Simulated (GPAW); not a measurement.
# The Ti L₃ absorption edge of BaTiO₃ beside the emission into the same level

BaTiO₃ in the trigonal space group R3m, with a = 5.655 Å and c = 6.955 Å. The absorbing Ti atom has six O at 1.87 to 2.14 Å as nearest neighbours. GPAW gave the spectrum, with LDA and dipole transitions into the empty bands. The core level stays filled, so the final states are those of the ground state. The lines are broadened by a Gaussian of 0.9 eV full width that widens to 3.5 eV at 25 eV.

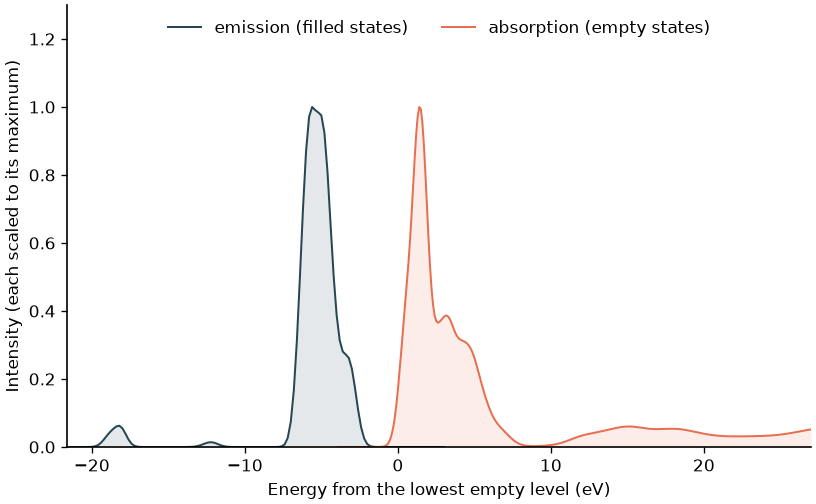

The emission is strongest 5.5 eV below the lowest empty level, the absorption 1.4 eV above it. Between them lies the band gap, 2.3 eV on the mesh used (too small, as usual with LDA). Both parts show the d and s character at the Ti atom: emission that of the filled bands, absorption that of the empty ones. Such bands belong to the neighbours as well. The L₂ edge, which follows at higher energy, isn't included. The coupling between the 2p hole and the 3d electrons, which reshapes the L edges of such metals, is left out. The missing core hole would change the absorption, in the first few eV most of all. BaTiO₃ takes this structure only under other conditions, such as another temperature or pressure, or with additions.

Values given without a source come from calculations.

Wall times of the underlying runs (GPAW, LDA, BaTiO3, 5 atoms, k-mesh 6×6×6, cutoff 500 eV), all on 4 MPI ranks of Arm Neoverse V2, shared host:

| run | spectrum's k-mesh | empty bands | wall time |
| --- | --- | --- | --- |
| SCF | – | – | 17 s |
| core-level spectrum | 6×6×6 | 46 | 43 s |
